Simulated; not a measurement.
**C₃H₄O₂: single points with varied inputs**

Aim: run C₃H₄O₂ under a spread of inputs, and see what each costs and gives.

Computed with an electronic-structure code, Gaussian basis. Level: the settings change from run to run.

## 1. The relaxed structure

The structure was relaxed beforehand with PBE0-D4 in a triple-zeta def2 set.

9 atoms, charge 0, spin multiplicity 1.

Atoms are counted from 1 here; the program's logs count them from 0.

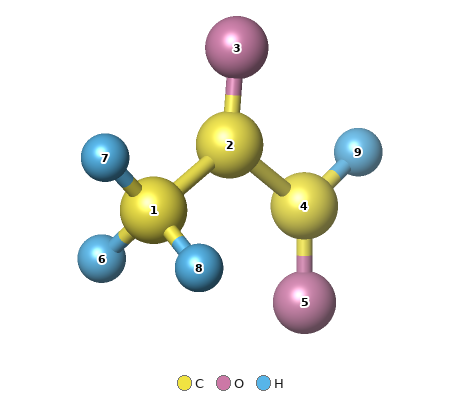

The geometry (carbon yellow, oxygen pink, hydrogen blue); atoms are numbered from 1 in the order of the file.

## 2. revPBE0/def2-TZVPD

Set apart from the defaults: a grid of angular degree 11, finite nuclei, D3(BJ) with three-body dispersion, high accuracy.

The input, in.yaml:

```yaml
crystal:
  periodic: [false, false, false]
  atoms:
    - {symbol: C, position_ang: [-0.016797, -0.974945, -0.650265]}
    - {symbol: C, position_ang: [0.478497, -0.043622, 0.404129]}
    - {symbol: O, position_ang: [1.416195, -0.250388, 1.131484]}
    - {symbol: C, position_ang: [-0.266613, 1.281612, 0.572443]}
    - {symbol: O, position_ang: [-1.208384, 1.595877, -0.096914]}
    - {symbol: H, position_ang: [-1.064039, -1.224352, -0.460133]}
    - {symbol: H, position_ang: [0.592965, -1.875440, -0.670368]}
    - {symbol: H, position_ang: [0.003063, -0.475792, -1.622624]}
    - {symbol: H, position_ang: [0.153613, 1.920750, 1.374948]}
basis:
  gaussian: {orbitals: def2-TZVPD, final_grid: {core_spheres: 5, valence_spheres: 4, degree: 11}, nuclear_model: gaussian}
hamiltonian: {xc: {name: revPBE0}, dispersion: d3bjatm}
accuracy: high
```

Started as:

```
dft run in.yaml --threads 2 --pin off --events-out ev --progress --plain --max-ram 4352MiB
```

The log of the run:

```text
Functional definition: revPBE0
  name "revPBE0"
  cite "Zhang & Yang, Phys. Rev. Lett. 80, 890 (1998) doi:10.1103/PhysRevLett.80.890"
  cite "Adamo & Barone, J. Chem. Phys. 110, 6158 (1999) doi:10.1063/1.478522"
  cite "Perdew, Burke & Ernzerhof, Phys. Rev. Lett. 77, 3865 (1996) doi:10.1103/PhysRevLett.77.3865"
  parameter a = 0.25
  parameter kappa = 1.245
  parameter beta = 0.06672455060314922
  exchange = (1 - a)*pbe_x(kappa = kappa, mu = beta*pi^2/3) + a*exact_x
  correlation = pbe_c(beta = beta)
3713 factors; integrals over basis functions are off by at most 4.0e-9 eV
mean field evaluation 1: about -7262.1946 eV, gradient 6.0e1 eV
mean field evaluation 2: about -7256.2263 eV, gradient 8.4e1 eV
mean field evaluation 4: about -7268.7602 eV, gradient 3.0e0 eV
mean field evaluation 8: about -7268.9927 eV, gradient 4.2e-1 eV
mean field evaluation 16: about -7268.9929 eV, gradient 1.3e-4 eV
mean field -7268.99294298 eV, -267.1305635542 hartree, gradient 3.4e-8 eV, S^2 0.000000; 0 other end points of the search recorded, 0 dependent functions left out
reference -7268.99295106 eV, -267.1305638510 hartree; 19, 19 occupied and 208, 208 virtual orbitals, 3713 factors
Total energy: -7269.35081890 eV, -267.1437152518 hartree
```

Run time: 12 s. Hardware: 2 threads of Arm Neoverse V2, shared host; peak memory 1.4 GiB.

## 3. B97/def2-SVPD

Changes to in.yaml since step 2:

```diff
@@ -13,4 +13,3 @@
 basis:
-  gaussian: {orbitals: def2-TZVPD, final_grid: {core_spheres: 5, valence_spheres: 4, degree: 11}, nuclear_model: gaussian}
-hamiltonian: {xc: {name: revPBE0}, dispersion: d3bjatm}
-accuracy: high
+  gaussian: {orbitals: def2-SVPD}
+hamiltonian: {xc: {name: B97}}
```

Launched as before.

The log of the run, cut to the lines that bear on the results:

```text
Functional definition: B97
  name "B97"
  cite "Becke, J. Chem. Phys. 107, 8554 (1997) doi:10.1063/1.475007"
[...]
      + integral(e_c_pw_opposite_spin*poly(b97_u_opposite, cos0, cos1, cos2))
1133 factors; their error is unknown
[...]
mean field -7262.19183869 eV, -266.8806275814 hartree, gradient 2.7e-5 eV, S^2 0.000000; 0 other end points of the search recorded, 0 dependent functions left out
reference -7262.19186890 eV, -266.8806286916 hartree; 19, 19 occupied and 119, 119 virtual orbitals, 1133 factors
Total energy: -7262.19186890 eV, -266.8806286916 hartree
```

Wall time 3.6 s (2 threads of Arm Neoverse V2, shared host).

## 4. PBE/def2-SVP

This run has charge +1, multiplicity 2.

Changes to in.yaml since step 3:

```diff
@@ -13,3 +13,6 @@
 basis:
-  gaussian: {orbitals: def2-SVPD}
-hamiltonian: {xc: {name: B97}}
+  gaussian: {orbitals: def2-SVP}
+total_charge: 1
+magnetization: {spin_polarized: true, initial_magnetization: 1}
+hamiltonian: {xc: {name: PBE}}
+output: {forces: true}
```

Same command.

The log of the run, cut to the lines that bear on the results:

```text
Functional definition: PBE
  name "PBE"
  cite "Perdew, Burke & Ernzerhof, Phys. Rev. Lett. 77, 3865 (1996) doi:10.1103/PhysRevLett.77.3865"
  parent pbe
[...]
992 factors; their error is unknown
[...]
mean field -7246.51337732 eV, -266.3044547532 hartree, gradient 4.2e-6 eV, S^2 0.752487; 0 other end points of the search recorded, 0 dependent functions left out
[...]
reference -7246.51340293 eV, -266.3044556944 hartree; 19, 18 occupied and 71, 72 virtual orbitals, 992 factors
Total energy: -7246.51340293 eV, -266.3044556944 hartree
Atom 0 at    -0.016797    -0.974945    -0.650265 Å, force     0.112277     0.016417     0.116690 eV/Å
Atom 1 at     0.478497    -0.043622     0.404129 Å, force     1.219963    -2.108409    -0.241399 eV/Å
Atom 2 at     1.416195    -0.250388     1.131484 Å, force    -0.254492     0.228758    -0.085025 eV/Å
Atom 3 at    -0.266613     1.281612     0.572443 Å, force    -1.352420     2.025848     0.055761 eV/Å
Atom 4 at    -1.208384     1.595877    -0.096914 Å, force     0.370462    -0.414482     0.076381 eV/Å
Atom 5 at    -1.064039    -1.224352    -0.460133 Å, force    -0.662256    -0.066677     0.243664 eV/Å
Atom 6 at     0.592965    -1.875440    -0.670368 Å, force     0.363090    -0.467480     0.032686 eV/Å
Atom 7 at     0.003063    -0.475792    -1.622624 Å, force     0.065303     0.445444    -0.548912 eV/Å
Atom 8 at     0.153613     1.920750     1.374948 Å, force     0.138074     0.340582     0.350152 eV/Å
Dipole moment:    -0.043446    -0.001810    -0.038327 e Å
```

Run time: 1.9 s. Hardware: 2 threads of Arm Neoverse V2, shared host.

Largest force 2.448 eV/Å, ⟨S²⟩ 0.752.

## 5. r2SCAN50/x2c-TZVPPall

Options: atoms shaken by 0.08 Å, density fitting with cc-pVTZ-jkfit, finite nuclei, high accuracy.

The input, in.yaml:

```yaml
crystal:
  periodic: [false, false, false]
  atoms:
    - {symbol: C, position_ang: [-0.056422, -0.925810, -0.638738]}
    - {symbol: C, position_ang: [0.399738, -0.075235, 0.461488]}
    - {symbol: O, position_ang: [1.340519, -0.193914, 1.246488]}
    - {symbol: C, position_ang: [-0.181925, 1.286665, 0.509599]}
    - {symbol: O, position_ang: [-1.286241, 1.679774, -0.064891]}
    - {symbol: H, position_ang: [-1.014266, -1.182806, -0.396837]}
    - {symbol: H, position_ang: [0.509646, -1.751851, -0.819162]}
    - {symbol: H, position_ang: [0.037454, -0.460024, -1.486048]}
    - {symbol: H, position_ang: [0.178626, 1.952275, 1.390522]}
basis:
  gaussian: {orbitals: x2c-TZVPPall, fitting: {mean_field: cc-pVTZ-jkfit}, nuclear_model: gaussian}
hamiltonian: {xc: {name: r2SCAN50}}
accuracy: high
```

Launched as before.

The log of the run, cut to the lines that bear on the results:

```text
Functional definition: r2SCAN50
  name "r2SCAN50"
  cite "Bursch, Neugebauer, Ehlert & Grimme, J. Chem. Phys. 156, 134105 (2022) doi:10.1063/5.0086040"
  cite "Furness, Kaplan, Ning, Perdew & Sun, J. Phys. Chem. Lett. 11, 8208 (2020) doi:10.1021/acs.jpclett.0c02405"
  cite "Furness, Kaplan, Ning, Perdew & Sun, J. Phys. Chem. Lett. 11, 9248 (2020) doi:10.1021/acs.jpclett.0c03077"
  parent r2scan
[...]
515 factors; integrals over basis functions are off by at most 7.0e-1 eV
[...]
mean field -7269.01291270 eV, -267.1312974277 hartree, gradient 3.8e-8 eV, S^2 0.000000; 0 other end points of the search recorded, 0 dependent functions left out
reference -7269.01291314 eV, -267.1312974440 hartree; 19, 19 occupied and 192, 192 virtual orbitals, 515 factors
Total energy: -7269.01291314 eV, -267.1312974440 hartree
Relativity: scalar
```

Wall time 9 s (2 threads of Arm Neoverse V2, shared host).

## 6. wB97X-V/cc-pVTZ

Set apart from the defaults: charge +1, multiplicity 2, restricted open-shell orbitals, finite nuclei, high accuracy.

The input, in.yaml:

```yaml
crystal:
  periodic: [false, false, false]
  atoms:
    - {symbol: C, position_ang: [-0.016797, -0.974945, -0.650265]}
    - {symbol: C, position_ang: [0.478497, -0.043622, 0.404129]}
    - {symbol: O, position_ang: [1.416195, -0.250388, 1.131484]}
    - {symbol: C, position_ang: [-0.266613, 1.281612, 0.572443]}
    - {symbol: O, position_ang: [-1.208384, 1.595877, -0.096914]}
    - {symbol: H, position_ang: [-1.064039, -1.224352, -0.460133]}
    - {symbol: H, position_ang: [0.592965, -1.875440, -0.670368]}
    - {symbol: H, position_ang: [0.003063, -0.475792, -1.622624]}
    - {symbol: H, position_ang: [0.153613, 1.920750, 1.374948]}
basis:
  gaussian: {orbitals: cc-pVTZ, nuclear_model: gaussian}
total_charge: 1
magnetization: {spin_polarized: false, initial_magnetization: 1}
hamiltonian: {xc: {name: wB97X-V}}
accuracy: high
output: {forces: true}
```

Launched as before.

The log of the run, cut to the lines that bear on the results:

```text
Functional definition: wB97X-V
  name "wB97X-V"
  cite "Mardirossian & Head-Gordon, Phys. Chem. Chem. Phys. 16, 9904 (2014) doi:10.1039/C3CP54374A"
  cite "Becke, J. Chem. Phys. 107, 8554 (1997) doi:10.1063/1.475007"
  cite "Vydrov & Van Voorhis, J. Chem. Phys. 133, 244103 (2010) doi:10.1063/1.3521275"
[...]
      + integral(e_c_pw_opposite_spin*poly(b97_u_opposite, cos0, cos1)) + vv10(b, c)
3682 factors; integrals over basis functions are off by at most 3.1e-9 eV
398 factors; integrals over basis functions are off by at most 2.5e-9 eV
[...]
mean field -7259.70387284 eV, -266.7891965228 hartree, gradient 8.7e-8 eV, S^2 0.750000; 2 other end points of the search recorded, 0 dependent functions left out
[...]
reference -7259.70387270 eV, -266.7891965177 hartree; 19, 18 occupied and 187, 188 virtual orbitals, 3682 factors
Total energy: -7259.70387270 eV, -266.7891965177 hartree
Atom 0 at    -0.016797    -0.974945    -0.650265 Å, force    -0.253472    -0.453309    -0.521105 eV/Å
Atom 1 at     0.478497    -0.043622     0.404129 Å, force     2.905168    -2.897604     0.796131 eV/Å
Atom 2 at     1.416195    -0.250388     1.131484 Å, force    -1.871883     0.690238    -1.272422 eV/Å
Atom 3 at    -0.266613     1.281612     0.572443 Å, force    -2.846364     3.628654    -0.292306 eV/Å
Atom 4 at    -1.208384     1.595877    -0.096914 Å, force     1.993286    -1.240995     1.045331 eV/Å
Atom 5 at    -1.064039    -1.224352    -0.460133 Å, force    -0.090036     0.111419     0.232471 eV/Å
Atom 6 at     0.592965    -1.875440    -0.670368 Å, force     0.072034     0.032895     0.087656 eV/Å
Atom 7 at     0.003063    -0.475792    -1.622624 Å, force     0.108102     0.252028     0.016937 eV/Å
Atom 8 at     0.153613     1.920750     1.374948 Å, force    -0.016836    -0.123326    -0.092695 eV/Å
Dipole moment:     0.029740    -0.069322    -0.014196 e Å
```

It took 85 s on 2 threads of Arm Neoverse V2, shared host; peak memory 1.7 GiB.

Largest force 4.621 eV/Å.

## 7. BLYP/6-31++G**

Changes to in.yaml since step 6:

```diff
@@ -13,7 +13,4 @@
 basis:
-  gaussian: {orbitals: cc-pVTZ, nuclear_model: gaussian}
-total_charge: 1
-magnetization: {spin_polarized: false, initial_magnetization: 1}
-hamiltonian: {xc: {name: wB97X-V}}
-accuracy: high
+  gaussian: {orbitals: "6-31++G**"}
+hamiltonian: {xc: {name: BLYP}}
 output: {forces: true}
```

The command is unchanged.

The log of the run, cut to the lines that bear on the results:

```text
Functional definition: BLYP
  name "BLYP"
  cite "Becke, Phys. Rev. A 38, 3098 (1988) doi:10.1103/PhysRevA.38.3098"
  cite "Lee, Yang & Parr, Phys. Rev. B 37, 785 (1988) doi:10.1103/PhysRevB.37.785"
[...]
1130 factors; their error is unknown
[...]
mean field -7268.04343250 eV, -267.0956696876 hartree, gradient 6.1e-5 eV, S^2 0.000000; 0 other end points of the search recorded, 0 dependent functions left out
[...]
reference -7268.04384348 eV, -267.0956847909 hartree; 19, 19 occupied and 100, 100 virtual orbitals, 1130 factors
Total energy: -7268.04384348 eV, -267.0956847909 hartree
Atom 0 at    -0.016797    -0.974945    -0.650265 Å, force    -0.076274    -0.234850    -0.221404 eV/Å
Atom 1 at     0.478497    -0.043622     0.404129 Å, force    -1.211920     0.298479    -0.920428 eV/Å
Atom 2 at     1.416195    -0.250388     1.131484 Å, force     1.873587    -0.445908     1.433518 eV/Å
Atom 3 at    -0.266613     1.281612     0.572443 Å, force     1.331226    -0.271777     1.058628 eV/Å
Atom 4 at    -1.208384     1.595877    -0.096914 Å, force    -1.889961     0.718179    -1.285872 eV/Å
Atom 5 at    -1.064039    -1.224352    -0.460133 Å, force    -0.320483    -0.109639     0.016980 eV/Å
Atom 6 at     0.592965    -1.875440    -0.670368 Å, force     0.165370    -0.286745    -0.032627 eV/Å
Atom 7 at     0.003063    -0.475792    -1.622624 Å, force    -0.010096     0.108426    -0.321177 eV/Å
Atom 8 at     0.153613     1.920750     1.374948 Å, force     0.138552     0.223834     0.272382 eV/Å
Dipole moment:    -0.073417    -0.149115    -0.160768 e Å
```

Wall time 1.8 s (2 threads of Arm Neoverse V2, shared host).

Largest force 2.401 eV/Å, dipole 1.11 D.

## 8. SVWN5/aug-pcseg-2

Changes to in.yaml since step 7:

```diff
@@ -13,4 +13,4 @@
 basis:
-  gaussian: {orbitals: "6-31++G**"}
-hamiltonian: {xc: {name: BLYP}}
+  gaussian: {orbitals: aug-pcseg-2}
+hamiltonian: {xc: {name: SVWN5}}
 output: {forces: true}
```

Launched as before.

The log of the run, cut to the lines that bear on the results:

```text
Functional definition: SVWN5
  name "SVWN5"
  cite "Dirac, Proc. Camb. Phil. Soc. 26, 376 (1930) doi:10.1017/S0305004100016108"
  cite "Slater, Phys. Rev. 81, 385 (1951) doi:10.1103/PhysRev.81.385"
  cite "Vosko, Wilk & Nusair, Can. J. Phys. 58, 1200 (1980) doi:10.1139/p80-159"
[...]
1242 factors; their error is unknown
[...]
mean field -7214.09738278 eV, -265.1131889263 hartree, gradient 3.1e-5 eV, S^2 0.000000; 0 other end points of the search recorded, 0 dependent functions left out
[...]
reference -7214.09744199 eV, -265.1131911023 hartree; 19, 19 occupied and 303, 303 virtual orbitals, 1242 factors
Total energy: -7214.09744199 eV, -265.1131911023 hartree
Atom 0 at    -0.016797    -0.974945    -0.650265 Å, force     0.245579     0.391730     0.477627 eV/Å
Atom 1 at     0.478497    -0.043622     0.404129 Å, force    -0.490755    -0.013374    -0.459866 eV/Å
Atom 2 at     1.416195    -0.250388     1.131484 Å, force     0.339113    -0.053017     0.278028 eV/Å
Atom 3 at    -0.266613     1.281612     0.572443 Å, force     0.218352    -0.485319    -0.110975 eV/Å
Atom 4 at    -1.208384     1.595877    -0.096914 Å, force    -0.326638     0.067681    -0.258347 eV/Å
Atom 5 at    -1.064039    -1.224352    -0.460133 Å, force    -0.313987    -0.029894     0.028277 eV/Å
Atom 6 at     0.592965    -1.875440    -0.670368 Å, force     0.181880    -0.243486     0.010317 eV/Å
Atom 7 at     0.003063    -0.475792    -1.622624 Å, force    -0.041079     0.162268    -0.269328 eV/Å
Atom 8 at     0.153613     1.920750     1.374948 Å, force     0.187536     0.203411     0.304267 eV/Å
Dipole moment:    -0.077273    -0.154413    -0.167719 e Å
```

Run time: 3.7 s. Hardware: 2 threads of Arm Neoverse V2, shared host.

Largest force 0.673 eV/Å, dipole 1.16 D.

## 9. rPW86-PBE/cc-pVTZ-DK

Set apart from the defaults: multiplicity 3, restricted open-shell orbitals, coordinates scaled by 0.96, density fitting with def2-universal-jkfit, high accuracy.

The input, in.yaml:

```yaml
crystal:
  periodic: [false, false, false]
  atoms:
    - {symbol: C, position_ang: [-0.016125, -0.935947, -0.624254]}
    - {symbol: C, position_ang: [0.459358, -0.041877, 0.387964]}
    - {symbol: O, position_ang: [1.359547, -0.240373, 1.086225]}
    - {symbol: C, position_ang: [-0.255948, 1.230348, 0.549545]}
    - {symbol: O, position_ang: [-1.160049, 1.532042, -0.093038]}
    - {symbol: H, position_ang: [-1.021478, -1.175377, -0.441727]}
    - {symbol: H, position_ang: [0.569246, -1.800422, -0.643553]}
    - {symbol: H, position_ang: [0.002940, -0.456761, -1.557719]}
    - {symbol: H, position_ang: [0.147469, 1.843920, 1.319950]}
basis:
  gaussian: {orbitals: cc-pVTZ-DK, fitting: {mean_field: def2-universal-jkfit}}
magnetization: {spin_polarized: false, initial_magnetization: 2}
hamiltonian: {xc: {name: rPW86-PBE}}
accuracy: high
output: {forces: true}
```

The command is unchanged.

The log of the run, cut to the lines that bear on the results:

```text
Functional definition: rPW86-PBE
  name "rPW86-PBE"
  cite "Murray, Lee & Langreth, J. Chem. Theory Comput. 5, 2754 (2009) doi:10.1021/ct900365q"
  cite "Perdew, Burke & Ernzerhof, Phys. Rev. Lett. 77, 3865 (1996) doi:10.1103/PhysRevLett.77.3865"
  parent pbe
[...]
451 factors; integrals over basis functions are off by at most 9.0e-1 eV
[...]
mean field -7288.43187772 eV, -267.8449312298 hartree, gradient 6.0e-8 eV, S^2 2.000000; 0 other end points of the search recorded, 0 dependent functions left out
[...]
reference -7288.43188950 eV, -267.8449316626 hartree; 20, 18 occupied and 186, 188 virtual orbitals, 451 factors
Total energy: -7288.43188950 eV, -267.8449316626 hartree
Relativity: scalar
Atom 0 at    -0.016125    -0.935947    -0.624254 Å, force    -0.545889    -0.461820    -0.796732 eV/Å
Atom 1 at     0.459358    -0.041877     0.387964 Å, force    -3.970752     2.167699    -2.251116 eV/Å
Atom 2 at     1.359547    -0.240373     1.086225 Å, force     6.552605    -1.924081     4.781566 eV/Å
Atom 3 at    -0.255948     1.230348     0.549545 Å, force     5.148837    -1.598358     3.734032 eV/Å
Atom 4 at    -1.160049     1.532042    -0.093038 Å, force    -7.138754     2.392682    -5.058442 eV/Å
Atom 5 at    -1.021478    -1.175377    -0.441727 Å, force    -1.656532    -0.500140     0.289262 eV/Å
Atom 6 at     0.569246    -1.800422    -0.643553 Å, force     0.945176    -1.478934    -0.084694 eV/Å
Atom 7 at     0.002940    -0.456761    -1.557719 Å, force     0.077940     0.717898    -1.600130 eV/Å
Atom 8 at     0.147469     1.843920     1.319950 Å, force     0.587370     0.685053     0.986254 eV/Å
Dipole moment:    -0.019012    -0.158734    -0.117629 e Å
```

Run time: 24 s. Hardware: 2 threads of Arm Neoverse V2, shared host; peak memory 0.55 GiB.

Largest force 9.071 eV/Å, dipole 0.95 D.

## 10. B97M-V/6-31++G**

The input, in.yaml:

```yaml
crystal:
  periodic: [false, false, false]
  atoms:
    - {symbol: C, position_ang: [-0.016797, -0.974945, -0.650265]}
    - {symbol: C, position_ang: [0.478497, -0.043622, 0.404129]}
    - {symbol: O, position_ang: [1.416195, -0.250388, 1.131484]}
    - {symbol: C, position_ang: [-0.266613, 1.281612, 0.572443]}
    - {symbol: O, position_ang: [-1.208384, 1.595877, -0.096914]}
    - {symbol: H, position_ang: [-1.064039, -1.224352, -0.460133]}
    - {symbol: H, position_ang: [0.592965, -1.875440, -0.670368]}
    - {symbol: H, position_ang: [0.003063, -0.475792, -1.622624]}
    - {symbol: H, position_ang: [0.153613, 1.920750, 1.374948]}
basis:
  gaussian: {orbitals: "6-31++G**"}
hamiltonian: {xc: {name: B97M-V}}
```

Same command.

The log of the run, cut to the lines that bear on the results:

```text
Functional definition: B97M-V
  name "B97M-V"
  cite "Mardirossian & Head-Gordon, J. Chem. Phys. 142, 074111 (2015) doi:10.1063/1.4907719"
  cite "Becke, J. Chem. Phys. 107, 8554 (1997) doi:10.1063/1.475007"
  cite "Vydrov & Van Voorhis, J. Chem. Phys. 133, 244103 (2010) doi:10.1063/1.3521275"
  # Of w^i u^j: cxij and so on, Table III.
[...]
  gx(w, u) = cx00 + cx01*u + cx02*u^2 + (cx10 + cx11*u)*w
  gss(w, u) = css00 + css02*u^2 + css10*w + (css32*w^3 + css42*w^4)*u^2
  gos(w, u) = cos00 + cos01*u + cos03*u^3 + cos10*w + cos32*w^3*u^2
[...]
      + integral(e_c_pw_mod_opposite_spin*gos(b97_w_opposite, b97_u_opposite)) + vv10(b, c)
1130 factors; their error is unknown
[...]
mean field -7268.75572223 eV, -267.1218458525 hartree, gradient 3.1e-5 eV, S^2 0.000000; 0 other end points of the search recorded, 0 dependent functions left out
reference -7268.75583589 eV, -267.1218500292 hartree; 19, 19 occupied and 100, 100 virtual orbitals, 1130 factors
Total energy: -7268.75583589 eV, -267.1218500292 hartree
```

Wall time 7.5 s (2 threads of Arm Neoverse V2, shared host).

## 11. The runs in one table

```
                level  charge  multiplicity  geometry  functions  energy (eV)   time
   revPBE0/def2-TZVPD       0             1   relaxed        227    -7269.351   12 s
        B97/def2-SVPD       0             1   relaxed        138    -7262.192  3.6 s
         PBE/def2-SVP       1             2   relaxed         90    -7246.513  1.9 s
r2SCAN50/x2c-TZVPPall       0             1    shaken        211    -7269.013    9 s
      wB97X-V/cc-pVTZ       1             2   relaxed        206    -7259.704   85 s
       BLYP/6-31++G**       0             1   relaxed        119    -7268.044  1.8 s
    SVWN5/aug-pcseg-2       0             1   relaxed        322    -7214.097  3.7 s
 rPW86-PBE/cc-pVTZ-DK       0             3    scaled        206    -7288.432   24 s
     B97M-V/6-31++G**       0             1   relaxed        119    -7268.756  7.5 s
```

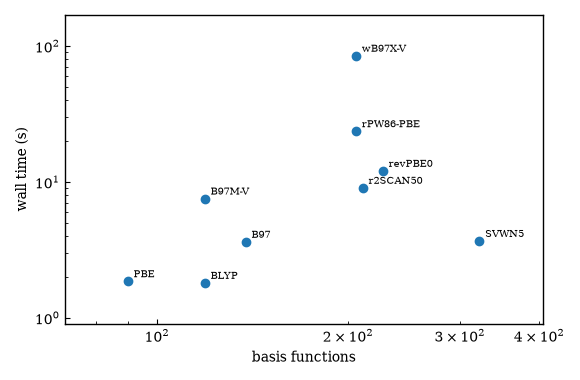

Wall time against the number of basis functions (shared host).

## 12. What came out

| quantity | value |
| --- | --- |
| runs | 9 |
| quickest | BLYP/6-31++G**, 1.8 s |
| slowest | wB97X-V/cc-pVTZ, 85 s |
| spread of total energies, same state and geometry | 55.3 eV |
| dipole, same state and geometry | 1.11 to 1.16 D |

What this shows: wB97X-V/cc-pVTZ took 47 times as long as BLYP/6-31++G**. The jobs differ in tasks and options as well as level. The totals spread over 55 eV; they can't be compared across methods or bases. At the PBE0-D4/def2-TZVP geometry and in the same state, runs without warnings or point charges leave forces up to 2.40 eV/Å (BLYP/6-31++G**).
